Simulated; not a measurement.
## LiTaF6 (R-3):Sb_Li, thermodynamic levels from a 64-atom cell

Charge states of Sb_Li in LiTaF6 (R-3), set against the band edges. Model: a cell of 64 host atoms with 1 Li taken out and 1 Sb put in.

Calculated with an electronic-structure code; place-levels on LDA runs: charge-transition levels and formation energies with image-charge correction and potential alignment at the atomic sites.

**1. The starting structure**

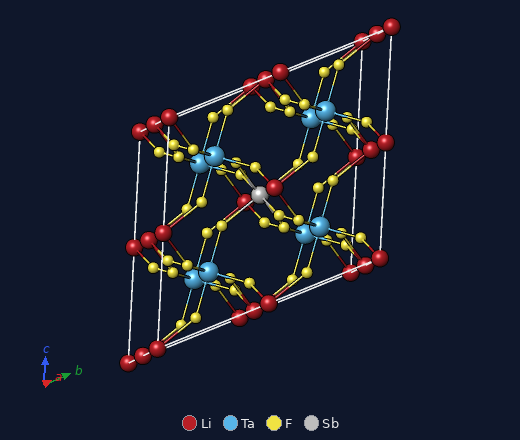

The starting structure, seen slightly off an axis (lithium red, tantalum blue, fluorine yellow, antimony light grey). Bonds to atoms that aren't drawn are left out. Some periodic images of atoms are drawn too.

The cell holds 64 atoms: 7 Li, 8 Ta, 48 F and 1 Sb. Its edges and angles: a = 10.633 Å, b = 10.633 Å, c = 10.633 Å, α = 56.4°, β = 56.4°, γ = 56.4°. It derives from LiTaF6 (space group R-3). Nearest the centre at fractional (0.250, 0.750, 0.750): Sb25 at 0.00 Å, F28 at 1.95 Å, F31 at 1.95 Å, F30 at 1.95 Å, F32 at 1.95 Å, F29 at 1.95 Å, F27 at 1.95 Å, F47 at 3.65 Å.

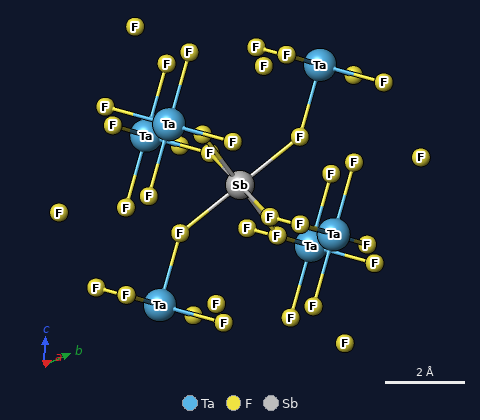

The atoms within 5 Å of the centre. Bonds to atoms that aren't drawn are left out.

Structure file:

```xyz
64
Lattice="5.0267 2.9022 8.9092 -5.0267 2.9022 8.9092 0.0000 -5.8043 8.9092" Properties=species:S:1:pos:R:3 pbc="T T T"
Li    0.0000    0.0000    6.6819
Ta    0.0000    0.0000    0.0000
F     0.9809   -1.2412    7.8146
F    -1.5653   -0.2289    7.8146
F     0.5844    1.4701    7.8146
F    -0.9809    1.2412    5.5492
F     1.5653    0.2289    5.5492
F    -0.5844   -1.4701    5.5492
Li    0.0000   -2.9022   11.1365
Ta    0.0000   -2.9022    4.4546
F     0.9809   -4.1433   12.2692
F    -1.5653   -3.1311   12.2692
F     0.5844   -1.4321   12.2692
F    -0.9809   -1.6610   10.0038
F     1.5653   -2.6733   10.0038
F    -0.5844   -4.3722   10.0038
Li   -2.5134    1.4511   11.1365
Ta   -2.5134    1.4511    4.4546
F    -1.5325    0.2099   12.2692
F    -4.0787    1.2222   12.2692
F    -1.9289    2.9211   12.2692
F    -3.4942    2.6923   10.0038
F    -0.9480    1.6800   10.0038
F    -3.0978   -0.0190   10.0038
Sb   -2.5134   -1.4511   15.5911
Ta   -2.5134   -1.4511    8.9092
F    -1.5325   -2.6923   16.7239
F    -4.0787   -1.6800   16.7239
F    -1.9289    0.0190   16.7239
F    -3.4942   -0.2099   14.4584
F    -0.9480   -1.2222   14.4584
F    -3.0978   -2.9211   14.4584
Li    2.5134    1.4511   11.1365
Ta    2.5134    1.4511    4.4546
F     3.4942    0.2099   12.2692
F     0.9480    1.2222   12.2692
F     3.0978    2.9211   12.2692
F     1.5325    2.6923   10.0038
F     4.0787    1.6800   10.0038
F     1.9289   -0.0190   10.0038
Li    2.5134   -1.4511   15.5911
Ta    2.5134   -1.4511    8.9092
F     3.4942   -2.6923   16.7239
F     0.9480   -1.6800   16.7239
F     3.0978    0.0190   16.7239
F     1.5325   -0.2099   14.4584
F     4.0787   -1.2222   14.4584
F     1.9289   -2.9211   14.4584
Li    0.0000    2.9022   15.5911
Ta    0.0000    2.9022    8.9092
F     0.9809    1.6610   16.7239
F    -1.5653    2.6733   16.7239
F     0.5844    4.3722   16.7239
F    -0.9809    4.1433   14.4584
F     1.5653    3.1311   14.4584
F    -0.5844    1.4321   14.4584
Li    0.0000    0.0000   20.0457
Ta    0.0000    0.0000   13.3638
F     0.9809   -1.2412   21.1785
F    -1.5653   -0.2289   21.1785
F     0.5844    1.4701   21.1785
F    -0.9809    1.2412   18.9130
F     1.5653    0.2289   18.9130
F    -0.5844   -1.4701   18.9130
```

Known beforehand: the electronic dielectric constant, 2.33, and the static one, (6.24, 6.24, 6.42), computed on the host (DFPT, LDA).

The cell's shortest repeat is 10.1 Å.

**2. Charge states**

A transition level is the Fermi level at which two charge states cost the same, so each charge needs its own total energy, at its own relaxed structure.

The atoms start from small random displacements, which break the site symmetry. Forces are taken at one point at (¼, ¼, ¼). The cell holds 1 electron fewer than the neutral one, with a uniform background that keeps it neutral on the whole. The electron count is odd, so at least one spin is unpaired; this run locks the moment at 1 μB.

One state's input; the others differ in charge, spin, start and seed, and in occupations where the table says so.

File qp1_M1.relax/input.yaml:

```yaml
crystal:
  lattice:
    - [2.51335179, 1.45108435, 4.45460915]
    - [-2.51335179, 1.45108435, 4.45460915]
    - [0.0, -2.90216864, 4.45460916]
  atoms:
    - { symbol: Li, position: [0.5, 0.5, 0.5] }
    - { symbol: Ta, position: [0.0, 0.0, 0.0] }
    - { symbol: F, position: [0.63733925, 0.24706806, 0.86987386] }
    - { symbol: F, position: [0.24706806, 0.86987386, 0.63733925] }
    - { symbol: F, position: [0.86987386, 0.63733925, 0.24706806] }
    - { symbol: F, position: [0.36266075, 0.75293194, 0.13012614] }
    - { symbol: F, position: [0.75293194, 0.13012614, 0.36266075] }
    - { symbol: F, position: [0.13012614, 0.36266075, 0.75293194] }
  supercell: [2, 2, 2]
  defects: [{ substitution: { at: 24, symbol: Sb } }]
total_charge: 1
basis:
  ecutwfc: 420
  xc_grid: 2
hamiltonian:
  xc: lda
kpoints:
  mp_grid: { grid: [1, 1, 1], shift: [0.25, 0.25, 0.25] }
magnetization:
  spin_polarized: true
  initial_magnetization: 1
  spin_locking: { lock_magnetization: hard }
scf:
  occupations: { method: fixed }
  max_iter: 60
output:
  forces: true
  charged_corrections: { epsilon: 2.33, static_epsilon: [6.24, 6.24, 6.42] }
relax:
  f_tol: 0.02
  max_steps: 80
  random_displacement: { seed: 6160 }
checkpoint:
  write: "../qp1_M1.relax.run"
  compress: false
  write_wavefunctions: true
  write_every: 100000
```

The run is started by

```console
> dft run input.yaml --threads 4 --pin off --max-ram 6594MiB --backend cpu --events-out ev --progress --plain --runs-dir out
```

The run of this state that the levels use, under LDA:

File qp1_M1.point/input.yaml:

```yaml
crystal:
  checkpoint: "../qp1_M1.relax.run"
  host: checkpoint
total_charge: 1
basis:
  ecutwfc: 420
  xc_grid: 2
hamiltonian:
  xc: lda
kpoints:
  mp_grid: { grid: [1, 1, 1], shift: [0.25, 0.25, 0.25] }
magnetization:
  spin_polarized: true
  initial_magnetization: 1
  spin_locking: { lock_magnetization: hard }
scf:
  occupations: { method: fermi_dirac, width: 0.01 }
  max_iter: 60
output:
  forces: true
  eigenvalues: true
  charged_corrections:
    epsilon: 2.33
    static_epsilon: [6.24, 6.24, 6.42]
    defect_position: [0.25, 0.75, 0.75]
  eigenstates: { localisation: true }
  populations: true
  efg: {}
checkpoint:
  write: "../qp1_M1.point.run"
  compress: false
  write_wavefunctions: false
  write_every: 100000
```

Relaxations under LDA at one point at (¼, ¼, ¼); times on 4 threads of Intel Xeon Platinum 8488C (Sapphire Rapids), shared host:

```tsv
charge	moment (μB)	occupations	outcome	steps	largest displacement against the far atoms (Å)	time
0	0	fixed	not converged	-	-	23 s
0	0	fermi-dirac	converged	34	1.20	3.7 min
+1	1	fixed	converged	10	0.48	2.2 min
+2	0	fixed	converged	12	0.43	64 s
```

Single points under LDA at one point at (¼, ¼, ¼); times on 4 threads of Intel Xeon Platinum 8488C (Sapphire Rapids), shared host:

```tsv
charge	moment (μB)	occupations	outcome	time
0	0	fermi-dirac	converged	12 s
+1	1	fermi-dirac	converged	34 s
+2	0	fermi-dirac	converged	11 s
```

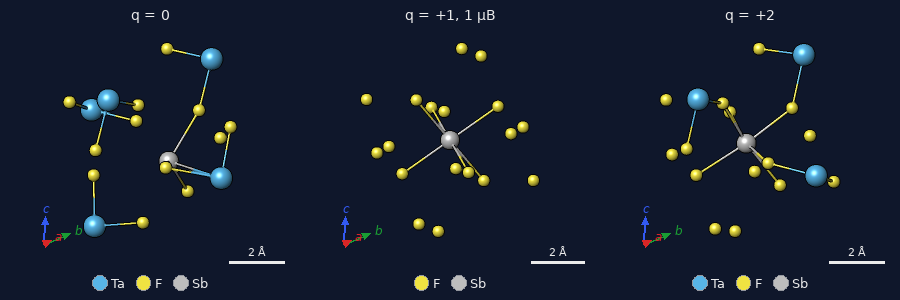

The structures near the centre after relaxation with LDA, by charge. Bonds to atoms that aren't drawn are left out.

Distances (Å) from Sb25 to the nearest atoms after relaxation with LDA:

```tsv
charge	moment (μB)	1.	2.	3.	4.	5.	6.
0	0	F 2.15	F 2.20	F 2.29	F 2.45	F 2.46	Ta 2.83
+1	1	F 2.25	F 2.25	F 2.25	F 2.25	F 2.29	F 2.30
+2	0	F 2.13	F 2.13	F 2.13	F 2.21	F 2.21	F 2.21
```

**3. place-levels, LDA**

A charged cell interacts with its images and the background, and its potential has another zero than the host's. place-levels removes the first by a point-charge model, screened by the static dielectric constant since the ions have relaxed around the charge, and the second by comparing potentials at atoms far from the defect.

The host is a run of the defect-free crystal in the same cutoffs, grids and k-points, so that basis and sampling errors cancel in part in the differences. The host is run in a cell of 8 atoms on a matching mesh. Its band edges are searched through the zone by a band path, so the gap is smaller than, or equal to, that on the mesh. Chemical potentials are energies per atom of Li (bcc) and Sb (A7 rhombohedral), run with the same functional and cutoff.

File levels.point.yaml:

```yaml
host:
  run: host.point.run
states: [q0.point.run, qp1_M1.point.run, qp2.point.run]
geometry_from:
  q0.point.run: q0.relax_smeared.run
  qp1_M1.point.run: qp1_M1.relax.run
  qp2.point.run: qp2.relax.run
  host.point.run: host.relax.run
chemical_potentials:
  Li:
    energy: -201.638948
    dataset: "<sha256 of the dataset>"
  Sb:
    energy: -6335.821235
    dataset: "<sha256 of the dataset>"
```

The run is started by

```console
> dft place-levels levels.point.yaml -- --threads 4 --pin off --max-ram 6594MiB
```

Numbers of over 12 decimals in the logs are rounded to 6 here.

Output:

```text
[... repeated set-up lines and file paths are left out, and long positions are rounded to six places ...]
(+2/+1) 5.337 eV above the valence edge, 1.218 eV under the conduction edge; not on the lower envelope
(+1/0) 4.546 eV above the valence edge, 2.009 eV under the conduction edge; not on the lower envelope
(+2/0) 4.941 eV above the valence edge, 1.613 eV under the conduction edge: charges between them are lowest nowhere
formation energy of charge +2: -3.331 eV with the Fermi level at the valence edge
formation energy of charge +1: +2.006 eV with the Fermi level at the valence edge
formation energy of charge 0: +6.552 eV with the Fermi level at the valence edge
  edges by lda, gap 6.555 eV; the host is sampled to repeats of 10.05 Å
  the defect's cells are sampled to repeats of 10.05 Å, like sampling
  charge +2: -123386.2104 eV with its correction of +1.916 eV, at epsilon [6.24, 6.24, 6.42], aligned at sites: +0.2412 eV, mean over 21 atomic sites at or beyond 5.03 Å from the defect at [0.2500, 0.7500, 0.7500], with +0.000000 for the charge's moments and [...]
  charge +1: -123380.2242 eV with its correction of +0.658 eV, at epsilon [6.24, 6.24, 6.42], aligned at sites: +0.2994 eV, mean over 21 atomic sites at or beyond 5.03 Å from the defect at [0.2500, 0.7500, 0.7500], with +0.000000 for the charge's moments and [...]
  charge 0: +0.000 eV for its dipole among its images, +0.000 omitted
  of states[2] (qp2.point.run): how wide its charge is, is not read beside other atoms or cores, and a band state would take no correction. [...]
  of states[1] (qp1_M1.point.run): how wide its charge is, is not read beside other atoms or cores, and a band state would take no correction. [...]
  of states[0] (q0.point.run): its displacements don't fall off away from the defect: farther atoms stand 0.087 Å off the host's places. [...]
```

Wall time 0.16 s (4 threads of Intel Xeon Platinum 8488C (Sapphire Rapids), shared host).

Levels between the charges placed, in eV above the valence top:

```tsv
	gap (eV)	(+2/+1)	(+1/0)
LDA	6.55	5.34	4.55
```

Corrections by state:

```tsv
charge	moment (μB)	image terms and alignment (eV)	band filling (eV)	ε used	over the lowest of its charge, as the program ranks them, band filling apart (eV)
+2	0.0	1.916	-	principal values (6.24, 6.24, 6.42)	0.000
+1	1.0	0.658	-	principal values (6.24, 6.24, 6.42)	0.000
0	0.0	0.000	-	-	0.000
```

From the program's caveats on the states, each cut to its opening words:

- charge +2, +1 (1 μB): how wide its charge is, is not read beside other atoms or cores, and a band state would take no correction
- charge +2: its alignment with the host at atomic sites is doubtful: the mean over the far sites moves by -0.6000 eV from their farther parts to their nearer, more than [...]
- charge +2: its displacements don't fall off away from the defect: farther atoms stand 0.043 Å off the host's places
- charge +1 (1 μB): its alignment with the host at atomic sites is doubtful: the mean over the far sites moves by -0.3060 eV from their farther parts to their nearer, more than [...]
- charge +1 (1 μB): it set out from the moments of a save, which an earlier run chose
- charge 0: its displacements don't fall off away from the defect: farther atoms stand 0.087 Å off the host's places

Chemical potentials of the elements' reference phases, run alike. Formation energy by charge state (elemental references; gap 6.55 eV):

```tsv
charge	at valence top (eV)	at conduction bottom (eV)	correction included (eV)
+2	-3.33	9.78	1.92
+1	2.01	8.56	0.66
0	6.55	6.55	0.00
```

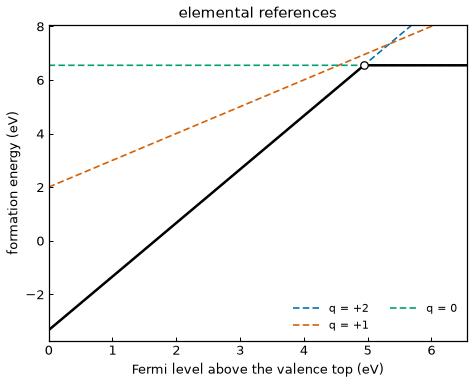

Formation energy against Fermi level; the thick line follows the lowest charge state and circles mark the transition levels.

The lowest state changes at 4.94 eV (+2/0) above the valence top. The step +2/0 skips a computed charge state: negative-U behaviour.

**4. Summary of results**

```json
{
 "gap of the host": "6.55 eV (LDA)",
 "level (plus 2/plus 1)": "5.34 eV above the valence top, not a change between lowest states",
 "level (plus 1/0)": "4.55 eV above the valence top, not a change between lowest states",
 "level (plus 2/0)": "4.94 eV above the valence top",
 "lowest of the charges placed, just above the valence top (0.02 eV)": "+2",
 "lowest of the charges placed, just below the conduction bottom (0.02 eV)": "0",
 "lowest formation energy at mid-gap of the charges run, elemental references": "3.22 eV"
}
```

**Reading.** Of the charges placed (0, +1 and +2), the lowest changes at 4.94 eV (+2/0) above the valence top, in a gap of 6.55 eV. (+2/0) passes over charge +1, which lies 0.40 eV above the two there; a lower structure or spin state of it, if missed, would change that. Charges above +2 and below 0 were not placed, so these runs say nothing of levels that involve them. States placed: +2 at 0 μB; +1 at 1 μB; 0 at 0 μB. Other spin states or structures, where not listed, weren't placed. Corrections reach 1.9 eV, so the cell is small for these charges and their levels are rough. At charge 0 the atom put in ends up to 1.0 Å from its starting place, so the name tells the start alone and the levels can join different sites. Sb is taken at its element; compounds, which aren't counted here, bound the chemical potentials and would shift these formation energies. The program doubts the alignment of potentials for at least one state, a sign that the cell is small. What this leaves open: one k-point off the zone centre stands for the whole zone; LDA makes the gap too small and tends to spread out bound carriers; where a gas molecule sets a chemical potential or the host's formation energy, its binding is uncorrected; spin–orbit coupling, which can matter with heavy atoms, is left out.

[Logs are printed without paths, hosts, clocks, repeated set-up lines and the standing remarks that a program may print on its own settings, such as how far it seeks lower states.]

[Hosts, paths, dates, database ids (printed as entryN), source tags and the programs' standing remarks are cut or masked in the printed files.]

[Where a table of states has a column of steps, it counts the stored structures, which are thinned; the runs took as many ionic steps or more.]

[A defect's name tells the site on which it was built; relaxed atoms can leave that site.]

[For some hosts the program warned that the k-mesh of the response run may be too coarse for force constants and the static dielectric constant; such warnings are not shown here.]
